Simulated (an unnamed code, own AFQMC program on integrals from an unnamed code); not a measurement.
# FeN+ (singlet): quantum Monte Carlo beside coupled cluster, def2-TZVP

How near does AFQMC come to the top of the ladder for FeN+ (singlet)?

The runs use the unnamed code, Gaussian basis, and an in-house AFQMC program on its integrals; all values are calculated; def2-TZVP, frozen cores.

To be run: PBE (unrestricted); CCSD(T) on RHF; r2SCAN (unrestricted); PBE0 (unrestricted); CCSDT(Q) on RHF; B3LYP (unrestricted); CCSD(T) on RHF; CCSD(T) on RHF; wB97M-V (unrestricted); B2PLYP (unrestricted); Phaseless AFQMC, CISD trial on RHF; UHF; CCSD(T) on UHF; CCSDT(Q) on UHF; Phaseless AFQMC, CISD trial on UHF.

4 further runs of the same task are left out: 4 that didn't finish.

## (1) The geometry

The geometry is a PBE0/def2-TZVP stationary point (not a proven minimum) of the parent state, kept for this charge and spin.

2 atoms, charge 1, spin multiplicity 1.

Atoms are counted from 1 here; the program's logs count them from 0.

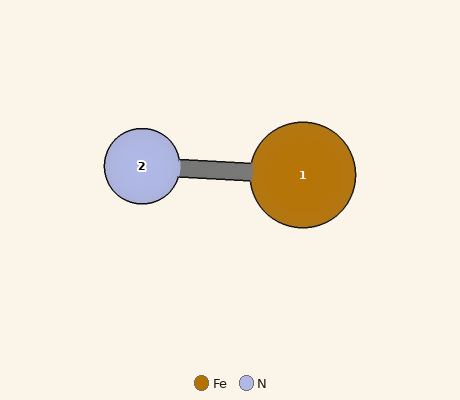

The structure; iron orange, nitrogen light blue; atoms are numbered from 1 in the order of the file.

## (2) PBE (unrestricted)

Contents of in.yaml:

```yaml
crystal:
  periodic: [false, false, false]
  atoms:
    - {symbol: Fe, position_ang: [0.000000, 0.000000, 0.000000]}
    - {symbol: N, position_ang: [0.000000, 0.000000, 1.727600]}
basis:
  gaussian: {orbitals: def2-TZVP}
total_charge: 1
magnetization: {spin_polarized: true, initial_magnetization: 0}
hamiltonian: {xc: {name: PBE}}
output: {orbitals: {seedname: orbitals}}
```

Run with:

```bash
$ dft run in.yaml --threads 1 --pin off --events-out ev --progress --plain --max-ram 5632MiB --backend cpu
```

The log of the run, shortened:

```text
Functional definition: PBE
  name "PBE"
  cite "Perdew, Burke & Ernzerhof, Phys. Rev. Lett. 77, 3865 (1996) doi:10.1103/PhysRevLett.77.3865"
  parent pbe
[...]
591 factors; their error is unknown
[...]
mean field -35858.09260268 eV, -1317.7605976604 hartree, gradient 1.4e-6 eV, S^2 1.829310; 25 other end points of the search recorded, 0 dependent functions left out
reference -35858.09263967 eV, -1317.7605990198 hartree; 16, 16 occupied and 60, 60 virtual orbitals, 591 factors
Total energy: -35858.09263967 eV, -1317.7605990198 hartree
```

Wall time 31 s (1 thread of AMD EPYC 7R13 (Zen 3), shared host); peak memory 1.7 GiB.

From the report: ⟨S²⟩ of the determinant 1.829 (pure singlet: 0.00). The determinant is far from a pure spin state, so its energy mixes those of several spin states (harmless only where they are near-degenerate, as at dissociation).

## (3) CCSD(T) on RHF

Contents of in.yaml:

```yaml
crystal:
  periodic: [false, false, false]
  atoms:
    - {symbol: Fe, position_ang: [0.000000, 0.000000, 0.000000]}
    - {symbol: N, position_ang: [0.000000, 0.000000, 1.727600]}
basis:
  gaussian: {orbitals: def2-TZVP}
total_charge: 1
magnetization: {spin_polarized: false}
correlation: {method: ccsd_t, electrons: outside_noble_gas, hamiltonian_folder: ham}
```

Run with:

```bash
$ dft run in.yaml --threads 1 --pin off --events-out ev --progress --plain --max-ram 16896MiB --backend cuda --devices 0, --max-vram 18GiB
```

The log of the run, shortened:

```text
Functional definition: HF
  name "HF"
  cite "Fock, Z. Phys. 61, 126 (1930) doi:10.1007/BF01340294"
  parent pbe
[...]
634 factors; integrals over basis functions are off by at most 1.2e-3 eV
[...]
mean field -35817.98513274 eV, -1316.2866753260 hartree, gradient 2.7e-6 eV, S^2 0.000000; 29 other end points of the search recorded, 0 dependent functions left out; unrestricted orbitals would lower it
[...]
determinant -35817.98513274 eV, -1316.2866753260 hartree, with singles and doubles -35829.64638542 eV, -1316.7152184577 hartree
determinant -35817.83359332 eV, -1316.2811063549 hartree, with singles and doubles -35829.00596152 eV, -1316.6916833134 hartree
determinant -35817.82645037 eV, -1316.2808438562 hartree, with singles and doubles -35828.98552005 eV, -1316.6909321033 hartree
determinant -35816.42123014 eV, -1316.2292029654 hartree, with singles and doubles -35829.34076276 eV, -1316.7039870319 hartree
[...]
determinant -35813.51606895 eV, -1316.1224402608 hartree, with singles and doubles -35824.95100356 eV, -1316.5426663567 hartree
determinant -35813.51606895 eV, -1316.1224402608 hartree, with singles and doubles -35830.83370492 eV, -1316.7588516443 hartree
unrestricted determinant -35824.23030130 eV, -1316.5161810372 hartree, S^2 3.5690
10 core orbitals not correlated: weight in the atoms' cores, before any rotation towards them, 0.999 or more for the frozen orbitals, at most 0.000 for the correlated occupied ones
reference -35813.51606895 eV, -1316.1224402608 hartree; 6, 6 occupied and 60, 60 virtual orbitals, 634 factors
second order -26.07858713 eV of doubles, -0.00000000 eV of singles
cycle   1  -9.68341326 eV  change     1.3e1 eV  update   6.4e-1
[...]
cycle  93  -17.31763667 eV  change   -1.5e-7 eV  update   2.0e-6
perturbative correction -2.06515766 eV, -0.0758931443 hartree
WARN: the results are in doubt because among natural orbitals full CI differs from the method by -0.388 eV
Total energy: -35832.89886328 eV, -1316.8347448142 hartree
In doubt: among natural orbitals full CI differs from the method by -0.388 eV
```

Wall time 48 s (1 × NVIDIA H100 80GB HBM3 with 1 thread of AMD EPYC 7R13 (Zen 3), shared host); peak host memory 1.7 GiB.

From the report: correlation -19.3828 eV; T1 0.075; largest double amplitude 0.22. Mind the lines of doubt at the end of the log.

This run also writes the integrals to the folder ham.

## (4) r2SCAN (unrestricted)

Changes to in.yaml since step 3:

```diff
@@ -8,3 +8,3 @@
 total_charge: 1
-magnetization: {spin_polarized: false}
-correlation: {method: ccsd_t, electrons: outside_noble_gas, hamiltonian_folder: ham}
+magnetization: {spin_polarized: true, initial_magnetization: 0}
+hamiltonian: {xc: {name: r2SCAN}}
```

Run with:

```bash
$ dft run in.yaml --threads 1 --pin off --events-out ev --progress --plain --max-ram 5632MiB --backend cpu
```

The log of the run, shortened:

```text
Functional definition: r2SCAN
  name "r2SCAN"
  cite "Furness, Kaplan, Ning, Perdew & Sun, J. Phys. Chem. Lett. 11, 8208 (2020) doi:10.1021/acs.jpclett.0c02405"
  cite "Furness, Kaplan, Ning, Perdew & Sun, J. Phys. Chem. Lett. 11, 9248 (2020) doi:10.1021/acs.jpclett.0c03077"
  parent r2scan
[...]
591 factors; their error is unknown
[...]
mean field -35864.69757464 eV, -1318.0033259029 hartree, gradient 5.2e-6 eV, S^2 2.335526; 14 other end points of the search recorded, 0 dependent functions left out
reference -35864.69758775 eV, -1318.0033263846 hartree; 16, 16 occupied and 60, 60 virtual orbitals, 591 factors
Total energy: -35864.69758775 eV, -1318.0033263846 hartree
```

It took 38 s on 1 thread of AMD EPYC 7R13 (Zen 3), shared host; peak memory 1.7 GiB.

From the report: ⟨S²⟩ of the determinant 2.336 (pure singlet: 0.00). The determinant is far from a pure spin state, so its energy mixes those of several spin states (harmless only where they are near-degenerate, as at dissociation).

## (5) PBE0 (unrestricted)

Changes to in.yaml since step 4:

```diff
@@ -9,2 +9,3 @@
 magnetization: {spin_polarized: true, initial_magnetization: 0}
-hamiltonian: {xc: {name: r2SCAN}}
+hamiltonian: {xc: {name: PBE0}}
+output: {orbitals: {seedname: orbitals}}
```

Same command.

The log of the run, shortened:

```text
Functional definition: PBE0
  name "PBE0"
  cite "Adamo & Barone, J. Chem. Phys. 110, 6158 (1999) doi:10.1063/1.478522"
  cite "Perdew, Burke & Ernzerhof, Phys. Rev. Lett. 77, 3865 (1996) doi:10.1103/PhysRevLett.77.3865"
  parent pbe
[...]
686 factors; their error is unknown
[...]
mean field -35857.88143980 eV, -1317.7528375675 hartree, gradient 3.5e-6 eV, S^2 2.515076; 16 other end points of the search recorded, 0 dependent functions left out
reference -35857.88146677 eV, -1317.7528385589 hartree; 16, 16 occupied and 60, 60 virtual orbitals, 686 factors
Total energy: -35857.88146677 eV, -1317.7528385589 hartree
```

Run time: 30 s. Hardware: 1 thread of AMD EPYC 7R13 (Zen 3), shared host; peak memory 1.7 GiB.

From the report: ⟨S²⟩ of the determinant 2.515 (pure singlet: 0.00). The determinant is far from a pure spin state, so its energy mixes those of several spin states (harmless only where they are near-degenerate, as at dissociation).

## (6) CCSDT(Q) on RHF

Contents of in.yaml:

```yaml
crystal:
  periodic: [false, false, false]
  atoms:
    - {symbol: Fe, position_ang: [0.000000, 0.000000, 0.000000]}
    - {symbol: N, position_ang: [0.000000, 0.000000, 1.727600]}
basis:
  gaussian: {orbitals: def2-TZVP}
total_charge: 1
magnetization: {spin_polarized: false}
correlation: {method: ccsdt_q, electrons: outside_noble_gas}
```

Run with:

```bash
$ dft run in.yaml --threads 1 --pin off --events-out ev --progress --plain --max-ram 16896MiB --backend cuda --devices 0, --max-vram 18GiB
```

The log of the run, shortened:

```text
Functional definition: HF
  name "HF"
  cite "Fock, Z. Phys. 61, 126 (1930) doi:10.1007/BF01340294"
  parent pbe
[...]
1090 factors; integrals over basis functions are off by at most 1.6e-7 eV
[...]
mean field -35817.98516655 eV, -1316.2866765683 hartree, gradient 3.6e-6 eV, S^2 0.000000; 29 other end points of the search recorded, 0 dependent functions left out; unrestricted orbitals would lower it
[...]
determinant -35817.98516655 eV, -1316.2866765683 hartree, with singles and doubles -35829.64674413 eV, -1316.7152316398 hartree
determinant -35817.83362834 eV, -1316.2811076420 hartree, with singles and doubles -35829.00394069 eV, -1316.6916090492 hartree
determinant -35817.82648549 eV, -1316.2808451470 hartree, with singles and doubles -35828.97912176 eV, -1316.6906969703 hartree
determinant -35816.42125785 eV, -1316.2292039837 hartree, with singles and doubles -35829.33982906 eV, -1316.7039527190 hartree
[...]
determinant -35813.51609930 eV, -1316.1224413762 hartree, with singles and doubles -35830.27272538 eV, -1316.7382360266 hartree
determinant -35813.51609930 eV, -1316.1224413762 hartree, with singles and doubles -35830.83375796 eV, -1316.7588535935 hartree
unrestricted determinant -35824.23033088 eV, -1316.5161821243 hartree, S^2 3.5690
10 core orbitals not correlated: weight in the atoms' cores, before any rotation towards them, 0.999 or more for the frozen orbitals, at most 0.000 for the correlated occupied ones
reference -35813.51609930 eV, -1316.1224413762 hartree; 6, 6 occupied and 60, 60 virtual orbitals, 1090 factors
second order -26.07864771 eV of doubles, -0.00000000 eV of singles
cycle   1  -3.46960037 eV  change     2.3e1 eV  update    1.0e0
[...]
cycle  45  -19.75311208 eV  change   -1.0e-6 eV  update   5.0e-7
perturbative correction -0.61611937 eV, -0.0226419691 hartree
WARN: the results are in doubt because among natural orbitals full CI differs from the method by +0.159 eV
Total energy: -35833.88533074 eV, -1316.8709968250 hartree
In doubt: among natural orbitals full CI differs from the method by +0.159 eV
```

Wall time 58 s (1 × NVIDIA H100 80GB HBM3 with 1 thread of AMD EPYC 7R13 (Zen 3), shared host); peak host memory 1.7 GiB.

From the report: correlation -20.3692 eV; T1 0.067; largest double amplitude 0.22. Mind the lines of doubt at the end of the log.

## (7) B3LYP (unrestricted)

Changes to in.yaml since step 6:

```diff
@@ -8,3 +8,3 @@
 total_charge: 1
-magnetization: {spin_polarized: false}
-correlation: {method: ccsdt_q, electrons: outside_noble_gas}
+magnetization: {spin_polarized: true, initial_magnetization: 0}
+hamiltonian: {xc: {name: B3LYP}}
```

Run with:

```bash
$ dft run in.yaml --threads 1 --pin off --events-out ev --progress --plain --max-ram 5632MiB --backend cpu
```

The log of the run, shortened:

```text
Functional definition: B3LYP
  name "B3LYP"
  cite "Stephens, Devlin, Chabalowski & Frisch, J. Phys. Chem. 98, 11623 (1994) doi:10.1021/j100096a001"
  cite "Becke, Phys. Rev. A 38, 3098 (1988) doi:10.1103/PhysRevA.38.3098"
  cite "Lee, Yang & Parr, Phys. Rev. B 37, 785 (1988) doi:10.1103/PhysRevB.37.785"
  cite "Vosko, Wilk & Nusair, Can. J. Phys. 58, 1200 (1980) doi:10.1139/p80-159"
[...]
668 factors; their error is unknown
[...]
mean field -35866.67038852 eV, -1318.0758254756 hartree, gradient 3.4e-6 eV, S^2 2.396249; 16 other end points of the search recorded, 0 dependent functions left out
reference -35866.67057735 eV, -1318.0758324150 hartree; 16, 16 occupied and 60, 60 virtual orbitals, 668 factors
Total energy: -35866.67057735 eV, -1318.0758324150 hartree
```

Wall time 29 s (1 thread of AMD EPYC 7R13 (Zen 3), shared host); peak memory 1.7 GiB.

From the report: ⟨S²⟩ of the determinant 2.396 (pure singlet: 0.00). The determinant is far from a pure spin state, so its energy mixes those of several spin states (harmless only where they are near-degenerate, as at dissociation).

## (8) CCSD(T) on RHF

Contents of in.yaml:

```yaml
crystal:
  periodic: [false, false, false]
  atoms:
    - {symbol: Fe, position_ang: [0.000000, 0.000000, 0.000000]}
    - {symbol: N, position_ang: [0.000000, 0.000000, 1.727600]}
basis:
  gaussian: {orbitals: def2-TZVPP}
total_charge: 1
magnetization: {spin_polarized: false}
correlation: {method: ccsd_t, electrons: outside_noble_gas}
```

Run with:

```bash
$ dft run in.yaml --threads 1 --pin off --events-out ev --progress --plain --max-ram 16896MiB --backend cuda --devices 0, --max-vram 18GiB
```

The log of the run, shortened:

```text
Functional definition: HF
  name "HF"
  cite "Fock, Z. Phys. 61, 126 (1930) doi:10.1007/BF01340294"
  parent pbe
[...]
653 factors; integrals over basis functions are off by at most 1.3e-3 eV
[...]
mean field -35818.06520840 eV, -1316.2896180521 hartree, gradient 2.5e-6 eV, S^2 0.000000; 29 other end points of the search recorded, 0 dependent functions left out; unrestricted orbitals would lower it
[...]
determinant -35818.06520840 eV, -1316.2896180521 hartree, with singles and doubles -35830.61908922 eV, -1316.7509646630 hartree
determinant -35817.90903868 eV, -1316.2838789206 hartree, with singles and doubles -35829.95254872 eV, -1316.7264697515 hartree
determinant -35817.90209129 eV, -1316.2836236088 hartree, with singles and doubles -35829.93230463 eV, -1316.7257257947 hartree
determinant -35816.51027211 eV, -1316.2324751975 hartree, with singles and doubles -35830.26849023 eV, -1316.7380803875 hartree
[...]
determinant -35813.59938463 eV, -1316.1255020555 hartree, with singles and doubles -35831.16699809 eV, -1316.7710999425 hartree
determinant -35813.59938463 eV, -1316.1255020555 hartree, with singles and doubles -35831.68983697 eV, -1316.7903139169 hartree
unrestricted determinant -35824.29352425 eV, -1316.5185044378 hartree, S^2 3.5813
10 core orbitals not correlated: weight in the atoms' cores, before any rotation towards them, 0.999 or more for the frozen orbitals, at most 0.000 for the correlated occupied ones
reference -35813.30905924 eV, -1316.1148327945 hartree; 6, 6 occupied and 79, 79 virtual orbitals, 653 factors
second order -27.89480464 eV of doubles, -0.00000000 eV of singles
cycle   1  -9.88693752 eV  change     1.5e1 eV  update   6.9e-1
[...]
cycle  18  -18.27937544 eV  change   -1.0e-5 eV  update   2.1e-6
perturbative correction -2.05687118 eV, -0.0755886218 hartree
WARN: the results are in doubt because among natural orbitals full CI differs from the method by -0.745 eV
Total energy: -35833.64530587 eV, -1316.8621760736 hartree
In doubt: among natural orbitals full CI differs from the method by -0.745 eV
```

Run time: 44 s. Hardware: 1 × NVIDIA H100 80GB HBM3 with 1 thread of AMD EPYC 7R13 (Zen 3), shared host; peak host memory 1.7 GiB.

From the report: correlation -20.3362 eV; T1 0.064; largest double amplitude 0.18. Mind the lines of doubt at the end of the log.

## (9) CCSD(T) on RHF

Changes to in.yaml since step 8:

```diff
@@ -6,3 +6,3 @@
 basis:
-  gaussian: {orbitals: def2-TZVPP}
+  gaussian: {orbitals: "def2-QZVPP.json"}
 total_charge: 1
```

The command is unchanged.

The log of the run, shortened:

```text
Functional definition: HF
  name "HF"
  cite "Fock, Z. Phys. 61, 126 (1930) doi:10.1007/BF01340294"
  parent pbe
[...]
1051 factors; integrals over basis functions are off by at most 1.1e-3 eV
[...]
mean field -35818.84884552 eV, -1316.3184161851 hartree, gradient 2.8e-6 eV, S^2 0.000000; 24 other end points of the search recorded, 0 dependent functions left out; unrestricted orbitals would lower it
[...]
determinant -35818.84884552 eV, -1316.3184161851 hartree, with singles and doubles -35832.04071914 eV, -1316.8032085988 hartree
determinant -35818.69342015 eV, -1316.3127044080 hartree, with singles and doubles -35831.35854185 eV, -1316.7781390460 hartree
determinant -35818.68673291 eV, -1316.3124586564 hartree, with singles and doubles -35831.34501742 eV, -1316.7776420321 hartree
determinant -35817.29122161 eV, -1316.2611745623 hartree, with singles and doubles -35831.64526418 eV, -1316.7886758971 hartree
[...]
determinant -35814.08227187 eV, -1316.1432478342 hartree, with singles and doubles -35832.57785655 eV, -1316.8229480346 hartree
determinant -35814.08227187 eV, -1316.1432478342 hartree, with singles and doubles -35832.88609886 eV, -1316.8342757307 hartree
unrestricted determinant -35825.05302233 eV, -1316.5464154774 hartree, S^2 3.5870
10 core orbitals not correlated: weight in the atoms' cores, before any rotation towards them, 0.999 or more for the frozen orbitals, at most 0.001 for the correlated occupied ones
reference -35815.10824675 eV, -1316.1809517159 hartree; 6, 6 occupied and 141, 141 virtual orbitals, 1051 factors
second order -21.36060474 eV of doubles, -0.00000000 eV of singles
cycle   1  -13.40778180 eV  change     5.9e0 eV  update   4.1e-1
[...]
cycle  23  -18.25507236 eV  change    8.0e-7 eV  update   1.2e-6
perturbative correction -1.82533166 eV, -0.0670797014 hartree
WARN: the results are in doubt because among natural orbitals full CI differs from the method by -0.492 eV
Total energy: -35835.18865078 eV, -1316.9188929527 hartree
In doubt: among natural orbitals full CI differs from the method by -0.492 eV
```

Run time: 20 s. Hardware: 1 × NVIDIA H100 80GB HBM3 with 1 thread of AMD EPYC 7R13 (Zen 3), shared host; peak host memory 1.7 GiB.

From the report: correlation -20.0804 eV; T1 0.178; largest double amplitude 0.21. Mind the lines of doubt at the end of the log.

## (10) wB97M-V (unrestricted)

Contents of in.yaml:

```yaml
crystal:
  periodic: [false, false, false]
  atoms:
    - {symbol: Fe, position_ang: [0.000000, 0.000000, 0.000000]}
    - {symbol: N, position_ang: [0.000000, 0.000000, 1.727600]}
basis:
  gaussian: {orbitals: def2-TZVP}
total_charge: 1
magnetization: {spin_polarized: true, initial_magnetization: 0}
hamiltonian: {xc: {name: wB97M-V}}
output: {orbitals: {seedname: orbitals}}
```

Run with:

```bash
$ dft run in.yaml --threads 1 --pin off --events-out ev --progress --plain --max-ram 5632MiB --backend cpu
```

The log of the run, shortened:

```text
Functional definition: wB97M-V
  name "wB97M-V"
  cite "Mardirossian & Head-Gordon, J. Chem. Phys. 144, 214110 (2016) doi:10.1063/1.4952647"
  cite "Becke, J. Chem. Phys. 107, 8554 (1997) doi:10.1063/1.475007"
  cite "Vydrov & Van Voorhis, J. Chem. Phys. 133, 244103 (2010) doi:10.1063/1.3521275"
  # Of w^i u^j: cxij and so on, Table III.
[...]
  gx(w, u) = 1 - cx + cx01*u + cx10*w
  gss(w, u) = css00 + css04*u^4 + css10*w + css20*w^2 + css43*w^4*u^3
  gos(w, u) = cos00 + cos10*w + (cos20 + cos21*u)*w^2 + (cos60 + cos61*u)*w^6
[...]
      + integral(e_c_pw_mod_opposite_spin*gos(b97_w_opposite, b97_u_opposite)) + vv10(b, c)
646 factors; their error is unknown
105 factors; integrals over basis functions are off by at most 7.0e-5 eV
[...]
mean field -35863.30597737 eV, -1317.9521856465 hartree, gradient 6.1e-6 eV, S^2 2.500846; 9 other end points of the search recorded, 0 dependent functions left out
reference -35863.30601515 eV, -1317.9521870347 hartree; 16, 16 occupied and 60, 60 virtual orbitals, 646 factors
Total energy: -35863.30601515 eV, -1317.9521870347 hartree
```

Wall time 64 s (1 thread of AMD EPYC 7R13 (Zen 3), shared host); peak memory 1.7 GiB.

From the report: ⟨S²⟩ of the determinant 2.501 (pure singlet: 0.00). The determinant is far from a pure spin state, so its energy mixes those of several spin states (harmless only where they are near-degenerate, as at dissociation).

## (11) B2PLYP (unrestricted)

Changes to in.yaml since step 10:

```diff
@@ -9,3 +9,3 @@
 magnetization: {spin_polarized: true, initial_magnetization: 0}
-hamiltonian: {xc: {name: wB97M-V}}
-output: {orbitals: {seedname: orbitals}}
+hamiltonian: {xc: {name: B2PLYP}}
+correlation: {electrons: outside_noble_gas}
```

The command is unchanged.

The log of the run, shortened:

```text
Functional definition: B2PLYP
  name "B2PLYP"
  cite "Grimme, J. Chem. Phys. 124, 034108 (2006) doi:10.1063/1.2148954"
  cite "Becke, Phys. Rev. A 38, 3098 (1988) doi:10.1103/PhysRevA.38.3098"
  cite "Lee, Yang & Parr, Phys. Rev. B 37, 785 (1988) doi:10.1103/PhysRevB.37.785"
[...]
634 factors; integrals over basis functions are off by at most 1.2e-3 eV
[...]
mean field -35853.60042525 eV, -1317.5955131847 hartree, gradient 6.8e-6 eV, S^2 2.769697; 12 other end points of the search recorded, 0 dependent functions left out
10 core orbitals not correlated: weight in the atoms' cores, before any rotation towards them, 0.999 or more for the frozen orbitals, at most 0.001 for the correlated occupied ones
reference -35853.60054418 eV, -1317.5955175552 hartree; 6, 6 occupied and 60, 60 virtual orbitals, 634 factors
second order -11.61761664 eV of doubles, -0.00000000 eV of singles
Total energy: -35856.73730067 eV, -1317.7107912301 hartree
```

It took 23 s on 1 thread of AMD EPYC 7R13 (Zen 3), shared host; peak memory 1.7 GiB.

From the report: ⟨S²⟩ of the determinant 2.770 (pure singlet: 0.00). The determinant is far from a pure spin state, so its energy mixes those of several spin states (harmless only where they are near-degenerate, as at dissociation).

[end of part 1 of 2]
